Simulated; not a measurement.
## Single-point calculation of CoO2 (charge −1)

CoO2, charge −1, multiplicity 5, computed with UKS PBE0-D4/def2-TZVPD.

The geometry comes from this level: r2SCAN-D4/def2-TZVPD.

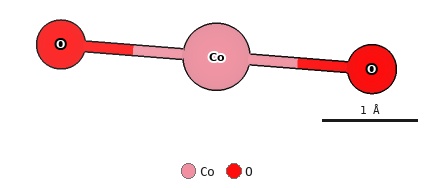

*The structure as given in the input (ball-and-stick view, seen at a tilt). Sticks mark near contacts.*

## Input file
```yaml
crystal:
  periodic: [false, false, false]
  atoms:
    - {symbol: Co, position_ang: [-0.000012, 0.000003, -0.000003]}
    - {symbol: O, position_ang: [0.487957, 1.182538, -1.089851]}
    - {symbol: O, position_ang: [-0.487956, -1.182541, 1.089854]}
basis:
  gaussian: {orbitals: def2-TZVPD, initial_orbitals: start.molden}
total_charge: -1
magnetization: {spin_polarized: true, initial_magnetization: 4}
hamiltonian: {xc: pbe0, dispersion: d4}
output: {orbitals: {seedname: orbitals}}
```

Hardware: 4 threads of Arm Neoverse N1, 23 GiB of memory available, shared host.

Launched with:
```bash
dft run in.yaml --threads 4 --pin off --events-out ev --progress --plain --max-ram 3916MiB
```

## Output
```
Functional definition: PBE0
  name "PBE0"
  cite "Adamo & Barone, J. Chem. Phys. 110, 6158 (1999) doi:10.1063/1.478522"
  cite "Perdew, Burke & Ernzerhof, Phys. Rev. Lett. 77, 3865 (1996) doi:10.1103/PhysRevLett.77.3865"
  parent pbe
  parameter a = 0.25
  parameter kappa = 0.804
  parameter beta = 0.06672455060314922
  exchange = (1 - a)*pbe_x(kappa = kappa, mu = beta*pi^2/3) + a*exact_x
  correlation = pbe_c(beta = beta)
933 factors; their error is unknown
mean field evaluation 1: about -41712.2148 eV, gradient 4.2e0 eV
mean field evaluation 2: about -41712.3059 eV, gradient 1.4e-1 eV
mean field evaluation 4: about -41712.4971 eV, gradient 1.9e-3 eV
mean field evaluation 8: about -41712.4971 eV, gradient 1.8e-5 eV
mean field evaluation 16: about -41712.4971 eV, gradient 1.2e-4 eV
mean field evaluation 32: about -41712.4971 eV, gradient 6.5e-7 eV
mean field evaluation 64: about -41704.7365 eV, gradient 3.3e1 eV
mean field -41712.49708787 eV, -1532.9059942331 hartree, gradient 6.5e-7 eV, S^2 6.035358; 6 other end points of the search recorded, 0 dependent functions left out
reference -41712.49711542 eV, -1532.9059952455 hartree; 24, 20 occupied and 104, 108 virtual orbitals, 933 factors
Total energy: -41712.53768193 eV, -1532.9074860375 hartree
```

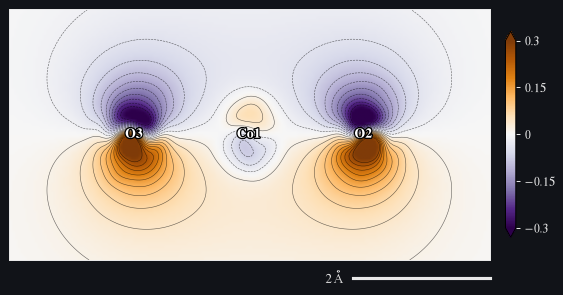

*The HOMO (β) on a plane that holds the molecular axis (values in Å⁻³ᐟ²; the overall sign is arbitrary).*

Its energy is −1.41 eV.

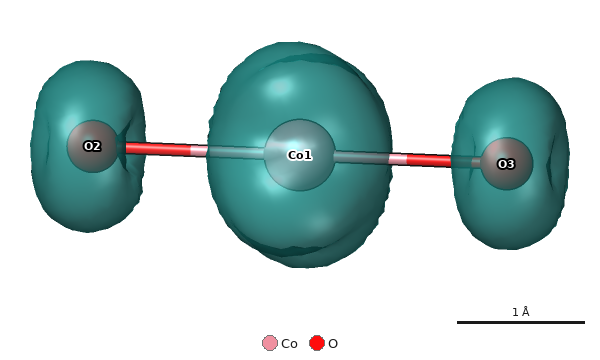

*Isosurfaces of the spin density (α minus β) at +0.15 (teal) and −0.15 e/Å³ (pink), seen from the side.*

The unpaired spin (4 electrons) lies mostly on Co1 (about 2.9), O2 (about 0.5) and O3 (about 0.5), in electrons by Hirshfeld's partition. Only one sign reaches the isovalue.

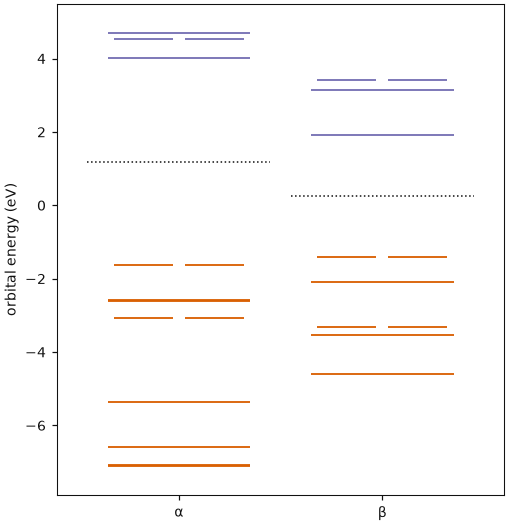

*Orbital energies near the frontier for α and β spins; the dotted line parts filled from empty levels, and levels within 0.02 eV of each other stand side by side.*

α: highest filled −1.63 eV, lowest empty 4.01 eV, 5.64 eV apart; β: highest filled −1.41 eV, lowest empty 1.93 eV, 3.34 eV apart.

## Results in brief

```tsv
quantity	value
outcome	converged
total energy	−41712.5377 eV
mean-field energy	−41712.4971 eV
dispersion energy	−0.0406 eV
⟨S²⟩	6.035
SCF solution under orbital rotations	stable
HOMO (either spin)	−1.41 eV
LUMO (either spin)	1.93 eV
wall time	59 s (CPU time 3.8 min)
peak memory	0.44 GiB
```
